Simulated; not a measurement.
**CaO (Fm-3m): Mn_Ca, q = +1**

Aim: the structure, spin and electronic states of Mn_Ca in CaO (Fm-3m) with charge +1. The model is a cell of 54 host atoms with 1 Ca taken out and 1 Mn put in.

Program: an electronic-structure code. Level of theory: plane-wave PAW DFT, r2SCAN; relaxation and single points of a defect supercell at fixed charge in a uniform background. Results are calculated unless marked as measured.

**1. Starting point**

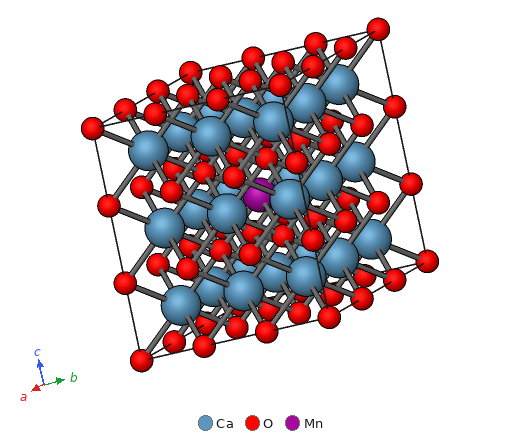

Start, viewed slightly off an axis; calcium blue, oxygen red, manganese purple. Bonds to atoms that aren't drawn are left out. Some periodic images of atoms are drawn too.

The cell holds 54 atoms: 26 Ca, 27 O and 1 Mn. Its edges and angles: a = 10.173 Å, b = 10.173 Å, c = 10.173 Å, α = 60.0°, β = 60.0°, γ = 60.0°. It derives from CaO (space group Fm-3m). Nearest the centre at fractional (0.667, 0.667, 0.333): Mn51 at 0.00 Å, O28 at 2.40 Å, O44 at 2.40 Å, O32 at 2.40 Å, O34 at 2.40 Å, O46 at 2.40 Å, O50 at 2.40 Å, Ca21 at 3.39 Å. The cell carries charge +1.

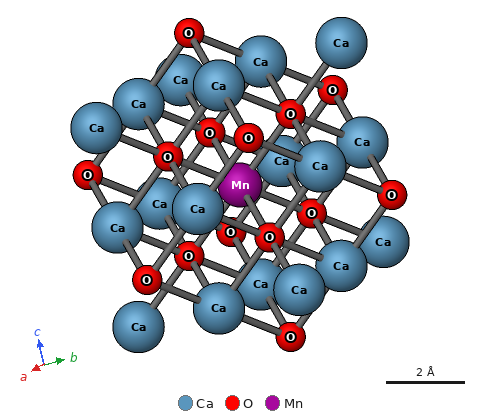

The atoms within 5 Å of the centre.

Known beforehand: the electronic dielectric constant, 3.85, and the static one, 16.67, computed on the host (DFPT, PBEsol, on the r2SCAN cell), and a cell off the functional's own equilibrium shifts the ionic part.

The cell's shortest repeat is 10.2 Å.

The total moment is held at 2 μB.

**2. Relaxing the atoms, r2SCAN**

Each atom starts 0.05 Å or so off its site in a random direction: a symmetric start keeps its symmetry, and would miss off-centre moves and Jahn–Teller distortions. Forces are taken at one point at (¼, ¼, ¼). The cell holds 1 electron fewer than the neutral one, with a uniform background that keeps it neutral on the whole. The moment is locked at 2 μB to get this spin state; other moments, where tried, are runs of their own.

A first try with fixed occupations did not converge (80 cycles in all, 4.7 min). This run has a Fermi–Dirac width of 0.01 eV.

qp1_M2.relax_smeared/input.yaml reads:

```yaml
crystal:
  lattice:
    - [0.0, 7.19307716, 7.19307716]
    - [7.19307716, 0.0, 7.19307716]
    - [7.19307716, 7.19307716, 0.0]
  atoms:
    - { symbol: Ca, position: [0.0, 0.0, 0.0] }
    - { symbol: O, position: [0.16666667, 0.16666667, 0.16666667] }
    - { symbol: Ca, position: [0.0, 0.0, 0.33333333] }
    - { symbol: O, position: [0.16666667, 0.16666667, 0.5] }
    - { symbol: Ca, position: [0.0, 0.0, 0.66666667] }
    - { symbol: O, position: [0.16666667, 0.16666667, 0.83333333] }
    - { symbol: Ca, position: [0.0, 0.33333333, 0.0] }
    - { symbol: O, position: [0.16666667, 0.5, 0.16666667] }
    - { symbol: Ca, position: [0.0, 0.33333333, 0.33333333] }
    - { symbol: O, position: [0.16666667, 0.5, 0.5] }
    - { symbol: Ca, position: [0.0, 0.33333333, 0.66666667] }
    - { symbol: O, position: [0.16666667, 0.5, 0.83333333] }
    - { symbol: Ca, position: [0.0, 0.66666667, 0.0] }
    - { symbol: O, position: [0.16666667, 0.83333333, 0.16666667] }
    - { symbol: Ca, position: [0.0, 0.66666667, 0.33333333] }
    - { symbol: O, position: [0.16666667, 0.83333333, 0.5] }
    - { symbol: Ca, position: [0.0, 0.66666667, 0.66666667] }
    - { symbol: O, position: [0.16666667, 0.83333333, 0.83333333] }
    - { symbol: Ca, position: [0.33333333, 0.0, 0.0] }
    - { symbol: O, position: [0.5, 0.16666667, 0.16666667] }
    - { symbol: Ca, position: [0.33333333, 0.0, 0.33333333] }
    - { symbol: O, position: [0.5, 0.16666667, 0.5] }
    - { symbol: Ca, position: [0.33333333, 0.0, 0.66666667] }
    - { symbol: O, position: [0.5, 0.16666667, 0.83333333] }
    - { symbol: Ca, position: [0.33333333, 0.33333333, 0.0] }
    - { symbol: O, position: [0.5, 0.5, 0.16666667] }
    - { symbol: Ca, position: [0.33333333, 0.33333333, 0.33333333] }
    - { symbol: O, position: [0.5, 0.5, 0.5] }
    - { symbol: Ca, position: [0.33333333, 0.33333333, 0.66666667] }
    - { symbol: O, position: [0.5, 0.5, 0.83333333] }
    - { symbol: Ca, position: [0.33333333, 0.66666667, 0.0] }
    - { symbol: O, position: [0.5, 0.83333333, 0.16666667] }
    - { symbol: Ca, position: [0.33333333, 0.66666667, 0.33333333] }
    - { symbol: O, position: [0.5, 0.83333333, 0.5] }
    - { symbol: Ca, position: [0.33333333, 0.66666667, 0.66666667] }
    - { symbol: O, position: [0.5, 0.83333333, 0.83333333] }
    - { symbol: Ca, position: [0.66666667, 0.0, 0.0] }
    - { symbol: O, position: [0.83333333, 0.16666667, 0.16666667] }
    - { symbol: Ca, position: [0.66666667, 0.0, 0.33333333] }
    - { symbol: O, position: [0.83333333, 0.16666667, 0.5] }
    - { symbol: Ca, position: [0.66666667, 0.0, 0.66666667] }
    - { symbol: O, position: [0.83333333, 0.16666667, 0.83333333] }
    - { symbol: Ca, position: [0.66666667, 0.33333333, 0.0] }
    - { symbol: O, position: [0.83333333, 0.5, 0.16666667] }
    - { symbol: Ca, position: [0.66666667, 0.33333333, 0.33333333] }
    - { symbol: O, position: [0.83333333, 0.5, 0.5] }
    - { symbol: Ca, position: [0.66666667, 0.33333333, 0.66666667] }
    - { symbol: O, position: [0.83333333, 0.5, 0.83333333] }
    - { symbol: Ca, position: [0.66666667, 0.66666667, 0.0] }
    - { symbol: O, position: [0.83333333, 0.83333333, 0.16666667] }
    - { symbol: Mn, position: [0.66666667, 0.66666667, 0.33333333], spin: 2.0 }
    - { symbol: O, position: [0.83333333, 0.83333333, 0.5] }
    - { symbol: Ca, position: [0.66666667, 0.66666667, 0.66666667] }
    - { symbol: O, position: [0.83333333, 0.83333333, 0.83333333] }
  host:
    repeats: [3, 3, 3]
    atoms:
      - { symbol: Ca, position: [0.0, 0.0, 0.0] }
      - { symbol: O, position: [0.5, 0.5, 0.5] }
total_charge: 1
basis:
  ecutwfc: 500
  xc_grid: 2
hamiltonian:
  xc: r2scan
  pseudopotentials: { kind: paw, paw: { folder: soft_1 } }
kpoints:
  mp_grid: { grid: [1, 1, 1], shift: [0.25, 0.25, 0.25] }
magnetization:
  spin_polarized: true
  initial_magnetization: 2
  spin_locking: { lock_magnetization: hard }
scf:
  occupations: { method: fermi_dirac, width: 0.01 }
  max_iter: 80
output:
  forces: true
  charged_corrections:
    epsilon: 3.85
    static_epsilon: 16.67
    defect_position: [0.666667, 0.666667, 0.333333]
relax:
  f_tol: 0.02
  max_steps: 80
  random_displacement: { amplitude: 0.05, seed: 4208 }
checkpoint:
  write: "../qp1_M2.relax_smeared.run"
  compress: false
  write_wavefunctions: true
  write_every: 100000
```

On the command line:

```sh
dft run input.yaml --threads 4 --pin off --max-ram 15073MiB --backend cpu --events-out ev --progress --plain --runs-dir out
```

Numbers of over 12 decimals in the logs are rounded to 6 here.

Output:

```text
[... repeated set-up lines and file paths are left out, and long positions are rounded to six places ...]
Warning: This run holds its total moment fixed (magnetization.spin_locking.lock_magnetization: hard) and mixes its density by anderson or broyden (scf.mixing.algorithm, typed or taken by auto). [...]
Engine: dft, aarch64-unknown-linux-gnu
Pseudopotentials: kind: paw
Pseudopotential: Ca, paw, valence charge 10, recommended cutoff 500 eV (meta_gga), soft_1/Ca.paw
Pseudopotential: O, paw, valence charge 6, recommended cutoff 500 eV (meta_gga), soft_1/O.paw
Pseudopotential: Mn, paw, valence charge 15, recommended cutoff 500 eV (meta_gga), soft_1/Mn.paw
Functional definition: r2SCAN
  parameter k0 = 0.174
  parameter k1 = 0.065
  parameter a1 = 4.9479
  exchange = r2scan_x(k0 = k0, k1 = k1, a1 = a1)
  correlation = r2scan_c
Crystal: 54 atoms, lattice volume = 744.345 Å³
Basis set: ecut = 500 eV, 18883 PW (Γ), exchange–correlation on 150×150×150 points (8 copies of the dense FFT grid, shifted against one another)
Bands: 273, of which v1, the nominal top of the filled ones, is band 218 counted from 1 (217 counted from 0)
Symmetry: 1 space group operations
k-points: 1
Non-local potential: Ca, projectors of the file, l = 0: 3, l = 1: 2, l = 2: 2
Non-local potential: O, projectors of the file, l = 0: 2, l = 1: 2, l = 2: 1
Non-local potential: Mn, projectors of the file, l = 0: 3, l = 1: 2, l = 2: 3, l = 3: 1
PAW form: soft (Blöchl's): semilocal exchange-correlation on the pseudo side does not see the compensation charge
PAW frozen core: Ca, regenerated for the run's functional (the file was generated under x = pbe(κ = 0.804, μ = 0.219515), c = pbe(β = 0.066725))
PAW frozen core: O, regenerated for the run's functional (the file was generated under x = pbe(κ = 0.804, μ = 0.219515), c = pbe(β = 0.066725))
PAW frozen core: Mn, regenerated for the run's functional (the file was generated under x = pbe(κ = 0.804, μ = 0.219515), c = pbe(β = 0.066725))
PAW one-centre angular grid: Ca, 302 points (default); XC on 160 Gauss nodes
PAW one-centre angular grid: O, 302 points (default); XC on 160 Gauss nodes
PAW one-centre angular grid: Mn, 590 points (default); XC on 160 Gauss nodes
Initial density: superposition of atomic densities (chi_scale 0.1, normalization cell, long waves kept (reshape's long-wave potential 0.04 eV rms))
Starting moments: Σ|m| = 2 μB on 1 of 54 sites
Initial wavefunctions: pseudopotential atomic-orbital guess
Functional: x = r2scan, c = r2scan; τ floored in thin density (d = 2e-4 eV/Å³)
SCF iter   1: F=—  HF=-66730.079894 eV  |F-HF|=—  |Δ(HF+E_count)|=         —  Δρ=4.83e-2 (↑4.83e-2 ↓4.38e-2)  dr2=5.60e1  dr2_τ=3.36e-1  dr2_m=4.61e-1  M=2.000 μB ∫|m|=2.805 μB  β_m=1.00  ethr=3.10e-3  ⟨swp⟩=6.0  Hψ=2119  notcnv=0  defer=86
preconditioner: auto → Resta (q_TF=auto, 2.496 Å⁻¹)  ε∞=3.3  [insulator: Δε(μ)=1.990 eV  Ē_g=17.479 eV  σ=0.010 eV  W_gap=0.57  n_scr=180 (ndim 8)  ℏωp=26.4 eV  f_vac=0.000  D(μ)=64.72/eV (n_scr^D=748)  ε∞_Penn≈3.3]
spin=Collinear: Resta preconditioning applied to the charge; magnetization (m = ρ↑ − ρ↓) channel mixes plain (no charge-response kernel on spin).
SCF iter   2: F=—  HF=-66723.985338 eV  |F-HF|=—  |Δ(HF+E_count)|=    6.09e0  Δρ=2.07e-2 (↑2.03e-2 ↓2.07e-2)  dr2=1.35e1  dr2_τ=2.23e-1  dr2_m=5.32e-2  M=2.000 μB ∫|m|=2.721 μB  β_m=1.00  ethr=3.10e-3  ⟨swp⟩=2.5  Hψ=1077  notcnv=0  defer=98  κ⁻¹=1.0e0(r=1)
SCF iter   3: F=—  HF=-66723.867977 eV  |F-HF|=—  |Δ(HF+E_count)|=   1.17e-1  Δρ=1.64e-2 (↑1.42e-2 ↓1.64e-2)  dr2=7.26e0  dr2_τ=6.12e-2  dr2_m=2.95e-1  M=2.000 μB ∫|m|=2.795 μB  β_m=1.00  ethr=3.10e-3  ⟨swp⟩=2.0  Hψ=557  notcnv=0  defer=98  κ⁻¹=4.1e-2(r=2)
SCF iter   4: F=—  HF=-66724.171897 eV  |F-HF|=—  |Δ(HF+E_count)|=   3.04e-1  Δρ=9.83e-3 (↑9.83e-3 ↓9.23e-3)  dr2=2.67e0  dr2_τ=2.28e-2  dr2_m=2.27e-1  M=2.000 μB ∫|m|=2.923 μB  β_m=1.00  ethr=1.66e-3  ⟨swp⟩=2.5  Hψ=1037  notcnv=0  defer=98  κ⁻¹=3.7e-2(r=3)
SCF iter   5: F=—  HF=-66724.612740 eV  |F-HF|=—  |Δ(HF+E_count)|=   4.41e-1  Δρ=7.33e-3 (↑6.91e-3 ↓7.33e-3)  dr2=8.08e-1  dr2_τ=1.41e-2  dr2_m=2.15e-1  M=2.000 μB ∫|m|=2.981 μB  β_m=1.00  ethr=6.13e-4  ⟨swp⟩=3.0  Hψ=1081  notcnv=0  defer=97  κ⁻¹=6.9e-3(r=4)
SCF iter   6: F=—  HF=-66725.010600 eV  |F-HF|=—  |Δ(HF+E_count)|=   3.98e-1  Δρ=2.91e-3 (↑2.77e-3 ↓2.91e-3)  dr2=2.98e-1  dr2_τ=2.80e-3  dr2_m=1.01e-2  M=2.000 μB ∫|m|=2.978 μB  β_m=1.00  ethr=1.85e-4  ⟨swp⟩=3.5  Hψ=1006  notcnv=0  defer=97  κ⁻¹=1.1e-3(r=5)
SCF iter   7: F=—  HF=-66728.215135 eV  |F-HF|=—  |Δ(HF+E_count)|=         —  Δρ=1.86e-2 (↑9.36e-3 ↓1.86e-2)  dr2=5.63e-1  dr2_τ=2.97e-2  dr2_m=1.20e0  M=2.000 μB ∫|m|=2.996 μB  β_m=1.00  ethr=6.84e-5  ⟨swp⟩=2.5  Hψ=996  notcnv=0  defer=97
Mixer restart at iter 7: flushing history
SCF iter   8: F=—  HF=-66725.185649 eV  |F-HF|=—  |Δ(HF+E_count)|=    3.03e0  Δρ=4.08e-3 (↑4.08e-3 ↓3.13e-3)  dr2=2.90e-1  dr2_τ=4.35e-3  dr2_m=1.03e-2  M=2.000 μB ∫|m|=3.119 μB  β_m=1.00  ethr=1.15e-5  ⟨swp⟩=5.0  Hψ=1979  notcnv=0  defer=97
SCF iter   9: F=—  HF=-66725.165472 eV  |F-HF|=—  |Δ(HF+E_count)|=   2.02e-2  Δρ=1.83e-3 (↑1.33e-3 ↓1.83e-3)  dr2=8.96e-2  dr2_τ=7.93e-4  dr2_m=1.19e-3  M=2.000 μB ∫|m|=3.129 μB  β_m=1.00  ethr=1.15e-5  ⟨swp⟩=3.0  Hψ=1005  notcnv=0  defer=97  κ⁻¹=1.0e0(r=1)
SCF iter  10: F=—  HF=-66725.418201 eV  |F-HF|=—  |Δ(HF+E_count)|=         —  Δρ=5.67e-3 (↑3.51e-3 ↓5.67e-3)  dr2=8.80e-2  dr2_τ=3.13e-3  dr2_m=1.27e-1  M=2.000 μB ∫|m|=3.092 μB  β_m=1.00  ethr=1.15e-5  ⟨swp⟩=3.0  Hψ=1086  notcnv=0  defer=97
Mixer restart at iter 10: flushing history
SCF iter  11: F=—  HF=-66725.182298 eV  |F-HF|=—  |Δ(HF+E_count)|=   2.36e-1  Δρ=2.06e-3 (↑2.06e-3 ↓1.89e-3)  dr2=9.80e-2  dr2_τ=2.03e-3  dr2_m=1.41e-3  M=2.000 μB ∫|m|=3.122 μB  β_m=1.00  ethr=1.15e-5  ⟨swp⟩=4.0  Hψ=1449  notcnv=0  defer=97
SCF iter  12: F=—  HF=-66725.164450 eV  |F-HF|=—  |Δ(HF+E_count)|=   1.78e-2  Δρ=5.24e-4 (↑4.30e-4 ↓5.24e-4)  dr2=5.61e-3  dr2_τ=3.24e-4  dr2_m=1.49e-4  M=2.000 μB ∫|m|=3.116 μB  β_m=1.00  ethr=1.15e-5  ⟨swp⟩=3.0  Hψ=1085  notcnv=0  defer=97  κ⁻¹=1.0e0(r=1)
SCF iter  13: F=—  HF=-66725.164301 eV  |F-HF|=—  |Δ(HF+E_count)|=   1.49e-4  Δρ=1.97e-4 (↑1.91e-4 ↓1.97e-4)  dr2=7.94e-4  dr2_τ=1.27e-5  dr2_m=7.58e-5  M=2.000 μB ∫|m|=3.111 μB  β_m=1.00  ethr=1.29e-6  ⟨swp⟩=2.0  Hψ=992  notcnv=0  defer=97  κ⁻¹=1.9e-2(r=2)
SCF iter  14: F=—  HF=-66725.164673 eV  |F-HF|=—  |Δ(HF+E_count)|=         —  Δρ=1.52e-4 (↑1.22e-4 ↓1.52e-4)  dr2=4.54e-4  dr2_τ=5.16e-6  dr2_m=3.50e-5  M=2.000 μB ∫|m|=3.111 μB  β_m=1.00  ethr=1.82e-7  ⟨swp⟩=2.0  Hψ=988  notcnv=0  defer=97
Mixer restart at iter 14: flushing history
[...]
SCF iter   5: F=—  HF=-66727.538560 eV  |F-HF|=—  |Δ(HF+E_count)|=   1.74e-5  Δρ=1.52e-5 (↑1.47e-5 ↓1.52e-5)  dr2=7.75e-6  dr2_τ=6.14e-8  dr2_m=1.39e-8  M=2.000 μB ∫|m|=2.544 μB  β_m=1.00  ethr=6.37e-9  ⟨swp⟩=2.0  Hψ=982  notcnv=0  defer=101  κ⁻¹=3.2e-4(r=4)
SCF iter   6: F=—  HF=-66727.538565 eV  |F-HF|=—  |Δ(HF+E_count)|=   4.45e-6  Δρ=6.76e-6 (↑6.24e-6 ↓6.76e-6)  dr2=1.73e-6  dr2_τ=1.47e-8  dr2_m=6.65e-9  M=2.000 μB ∫|m|=2.544 μB  β_m=1.00  ethr=1.78e-9  ⟨swp⟩=2.0  Hψ=982  notcnv=0  defer=101  κ⁻¹=7.9e-5(r=5)
SCF iter   7: F=—  HF=-66727.538565 eV  |F-HF|=—  |Δ(HF+E_count)|=   5.23e-7  Δρ=3.54e-6 (↑3.37e-6 ↓3.54e-6)  dr2=2.58e-7  dr2_τ=4.06e-9  dr2_m=2.43e-9  M=2.000 μB ∫|m|=2.544 μB  β_m=1.00  ethr=3.97e-10  ⟨swp⟩=2.0  Hψ=982  notcnv=0  defer=101  κ⁻¹=1.7e-5(r=6)
SCF iter   8: F=—  HF=-66727.538565 eV  |F-HF|=—  |Δ(HF+E_count)|=   5.40e-8  Δρ=1.36e-6 (↑1.36e-6 ↓1.35e-6)  dr2=2.34e-8  dr2_τ=6.49e-10  dr2_m=5.85e-10  M=2.000 μB ∫|m|=2.544 μB  β_m=1.00  ethr=5.93e-11  ⟨swp⟩=2.0  Hψ=982  notcnv=0  defer=101  κ⁻¹=2.1e-6(r=7)
SCF iter   9: F=—  HF=-66727.538565 eV  |F-HF|=—  |Δ(HF+E_count)|=   4.22e-8  Δρ=8.99e-7 (↑8.64e-7 ↓8.99e-7)  dr2=1.28e-8  dr2_τ=2.36e-10  dr2_m=1.38e-10  M=2.000 μB ∫|m|=2.544 μB  β_m=1.00  ethr=5.36e-12  ⟨swp⟩=2.0  Hψ=982  notcnv=0  defer=101  κ⁻¹=6.0e-7(r=8)
SCF iter  10: F=—  HF=-66727.538565 eV  |F-HF|=—  |Δ(HF+E_count)|=   2.92e-8  Δρ=6.37e-7 (↑5.63e-7 ↓6.37e-7)  dr2=6.72e-9  dr2_τ=1.01e-10  dr2_m=4.49e-11  M=2.000 μB ∫|m|=2.544 μB  β_m=1.00  ethr=2.93e-12  ⟨swp⟩=2.0  Hψ=982  notcnv=0  defer=101  κ⁻¹=2.3e-6(r=8)
SCF iter  11: F=-66727.538565 eV  HF=-66727.538565 eV  |F-HF|=7.28e-9  |Δ(HF+E_count)|=   2.11e-8  Δρ=5.80e-7 (↑5.15e-7 ↓5.80e-7)  dr2=1.02e-8  dr2_τ=6.31e-11  dr2_m=4.77e-11  M=2.000 μB ∫|m|=2.544 μB  ethr=1.54e-12  ⟨swp⟩=1.0  Hψ=1702  notcnv=0
SCF 8 converged in 11 iterations: F = -66727.538565 eV  dr2 = 1.02e-8
relax step   8: F+E_penalty+E_count = -66727.53856528 eV  Δ(F+E_penalty+E_count) = -7.343e-4 eV  max|allowed force component| = 1.218e-2 eV/Å  Δτ_max = 0.0107 Å  (11 SCF iters, accepted)
NSCF: frozen V_eff on 1 k-points
the band table was solved once a step of the walk had ended and its energy, with any forces and stress, was formed, with the checks that follow a solve (2251 applications of the Hamiltonian). They found nothing against the state; [...]
iter 1 solved again at ethr=1.00e-12 eV; its pass at ethr=3.10e-3 eV (dr2=9.43e-10 eV) is discarded
SCF iter   1: F=—  HF=-66727.538565 eV  |F-HF|=—  |Δ(HF+E_count)|=         —  Δρ=3.29e-7 (↑2.62e-7 ↓3.29e-7)  dr2=1.04e-9  dr2_τ=2.62e-11  dr2_m=3.38e-11  M=2.000 μB ∫|m|=2.544 μB  β_m=1.00  ethr=1.00e-12  ⟨swp⟩=2.0  Hψ=1952  notcnv=0
SCF iter   2: F=-66727.538565 eV  HF=-66727.538565 eV  |F-HF|=5.01e-9  |Δ(HF+E_count)|=   2.10e-9  Δρ=4.61e-7 (↑4.32e-7 ↓4.61e-7)  dr2=7.09e-9  dr2_τ=3.77e-11  dr2_m=2.15e-11  M=2.000 μB ∫|m|=2.544 μB  ethr=1.00e-12  ⟨swp⟩=1.0  Hψ=1320  notcnv=0
SCF 9 converged in 2 iterations: F = -66727.538565 eV  dr2 = 7.09e-9
NSCF: frozen V_eff on 1 k-points
the band table was solved once a step of the walk had ended and its energy, with any forces and stress, was formed, with the checks that follow a solve (1756 applications of the Hamiltonian). They found nothing against the state; [...]
SCF converged after 2 iterations
Stability not checked: this state was not tested for a lower state beside it, because the mixer in use, unlike msr1, does not test its closes by its own steps (another_mixer; see scf.mixing.algorithm and scf.lower_state_search)
Magnetization: 2.0000 μB (219.0000 up, 217.0000 down)
Absolute magnetization: 2.7309 μB (∫|ρ↑−ρ↓|, with the PAW one-centre terms)
Spin contamination: 0.6959 ħ² per cell (⟨S²⟩ above its minimum at these occupations)
Per-site moments (μB) at R_I (Å): [(-0.000533455, 0.985161), (8.915415661227544e-5, 0.980783), (-8.661420326160138e-6, 0.988283), [... 51 left out ...]
Free energy (F): -66727.538565 eV
Harris-Foulkes:  -66727.538565 eV  (|F-HF|=5.01e-9)
Internal energy: -66727.538565 eV  (E = F + TS)
E sigma→0 (E₀):  -66727.538565 eV
Fermi energy:    9.771387 (↑ 9.242450, ↓ 9.930666) eV
--- Per-component energies (eV) ---
  E_band       = -3293.693804
  E_kinetic    = 11553.406297
  E_local      = -26436.543575  (includes V_loc(G=0)·N_el)
  E_nonlocal   = 4179.009240
  E_hartree    = 8983.356799
  E_xc         = -5366.731586
  E_vxc        = -7648.478702  (∫ρ·V_xc dr)
  E_paw        = -28428.453197  (= ΣΔE_a)
  E_vpaw       = -3379.918154  (= ΣTr[D̂ρ^β])
  E_aug_tail   = 0.007268  (compensation charges beyond the density's cutoff)
  E_vtau       = 472.114707  (kinetic-family band-sum trace: ∫τ·v_τ [+ j·A + Jᵃ·Aᵃ] dr)
  E_ewald      = -31204.707055
  E_core_change = -6.882757  (= ΣΔE_core)
  E_smearing   = -0.000000  (= −TS)
  E_closure    = -0.000000  (closes the sum)
  E_deformation_potential = 19.189535  (in the stress; not in F)
  Σ components = -66727.538565   (vs F -66727.538565, Δ=0.00e0)
--- Forces (eV/Å), atoms counted from 1 ---
  atom   1  Ca    -0.00073306     0.00071622    -0.00486565
  atom   2  O     -0.00136785    -0.00286607    -0.00023278
  [... 25 atoms left out ...]
  atom  28  O     -0.00102214     0.00012047    -0.00284397
  [... 3 atoms left out ...]
  atom  32  O     -0.00142552    -0.00484006     0.00059911
  atom  33  Ca    -0.00105524     0.00288806     0.00426489
  atom  34  O     -0.00739846    -0.00049984    -0.00049670
  atom  35  Ca    -0.00190538    -0.00094143     0.00209804
  [... 8 atoms left out ...]
  atom  44  O      0.00391241    -0.00072035    -0.00003996
  atom  45  Ca     0.00250178    -0.00169369    -0.00212091
  atom  46  O     -0.00130659     0.00404335    -0.00128107
  [... 3 atoms left out ...]
  atom  50  O     -0.00158524    -0.00161726     0.00232542
  atom  51  Mn     0.00169860    -0.00064911    -0.00056425
  [... 3 atoms left out ...]
  max |Σ_I F_I| component: 4.52e-2 eV/Å
--- Charged-cell corrections in eV (Makov–Payne, q = +1.000 e, ε = 16.670) ---
  F (periodic)     = -66727.538565  (uncorrected; the corrections below are reported, never added to it)
  E_corr1          = +0.137647  (monopole, q²α_M/2εL)
  F Makov-Payne    = -66727.400918  (F + E_corr1; no measured alignment; for a localised charge, not one spread in a band: unchecked)
  no potential alignment in this run, which stands beside a crystal: run the host's input off dft write-host-input, and read the two finished runs by dft place-levels (neither reads a slab, a wire or a sheet, whose cell leaves a vacuum)
--- Band table (eV) ---
  k-point 0 ↑: bands = ["-74.6866", "-43.0951", "-41.7407", "-41.7193", [... 265 left out ...] "15.7500", "15.7741", "15.8262", "15.8343"]
  k-point 0 ↓: bands = ["-72.0464", "-39.6329", "-39.5192", "-39.5185", [... 265 left out ...] "15.7579", "15.7794", "15.8275", "15.8511"]
--- Relaxed structure (8 steps of the walk, 8 accepted, 0 SCFs on fresh bases) ---
  F+E_penalty+E_count = -66727.53856528 eV   max|allowed force component| = 1.218e-2 eV/Å
  atoms:
    - { symbol: Ca, position: [-0.000407, -0.000911, -0.000183] }
    - { symbol: O, position: [0.165198, 0.167920, 0.164651] }
    [... 25 atoms left out ...]
    - { symbol: O, position: [0.510122, 0.509609, 0.489398] }
    [... 3 atoms left out ...]
    - { symbol: O, position: [0.510438, 0.822482, 0.176540] }
    - { symbol: Ca, position: [0.335974, 0.666189, 0.332691] }
    - { symbol: O, position: [0.529530, 0.803505, 0.469888] }
    - { symbol: Ca, position: [0.335951, 0.664486, 0.663488] }
    [... 8 atoms left out ...]
    - { symbol: O, position: [0.804067, 0.529076, 0.195490] }
    - { symbol: Ca, position: [0.664951, 0.335478, 0.334437] }
    - { symbol: O, position: [0.823198, 0.510048, 0.488866] }
    [... 3 atoms left out ...]
    - { symbol: O, position: [0.823480, 0.822971, 0.175958] }
    - { symbol: Mn, position: [0.666794, 0.666302, 0.332683] }
    [... 3 atoms left out ...]
```

Run time: 12 min. Hardware: 4 threads of Arm Neoverse V2, shared host; peak memory 3.5 GiB; 47 min of CPU time.

(Continued in part 2 of 2.)

[Logs are printed without paths, hosts, clocks, repeated set-up lines and the standing remarks that a program may print on its own settings, such as how far it seeks lower states.]

[Hosts, paths, dates, database ids (printed as entryN), source tags and the programs' standing remarks are cut or masked in the printed files.]

[A defect's name tells the site on which it was built; relaxed atoms can leave that site.]

[For some hosts the program warned that the k-mesh of the response run may be too coarse for force constants and the static dielectric constant; such warnings are not shown here.]
